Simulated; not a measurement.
# Atoms in Y₂TiO₅

Y₂TiO₅, orthorhombic, space group Pnma (No. 62), with a = 10.342 Å, b = 3.687 Å and c = 11.241 Å. The picture shows the structure after relaxing cell and atoms with r²SCAN.

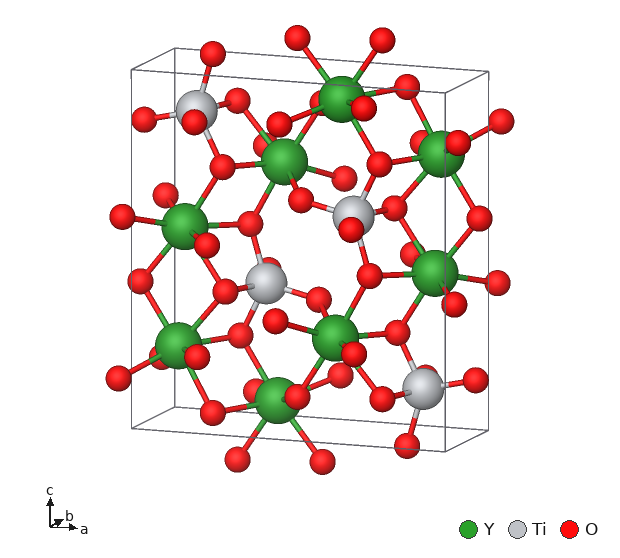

Thin lines mark the conventional cell. Atoms beyond the cell are drawn where they complete the neighbours of those inside.

Each Y has seven O neighbours, 2.27–2.37 Å away. Around each Ti lie five O, one at 1.77 Å and four at 1.90–1.95 Å. Taken together, the bonds run through the whole crystal in three dimensions.

With 4 formula units in a cell of 428.6 Å³ the density is 4.74 g/cm³. The run says nothing on whether this crystal structure is the stable one.

Measured cost: 3.4 min on 4 threads of Arm Neoverse V2, shared host (cell relaxation, r2SCAN, Y2TiO5, 32 atoms, k-mesh 3×7×3, cutoff 500 eV).
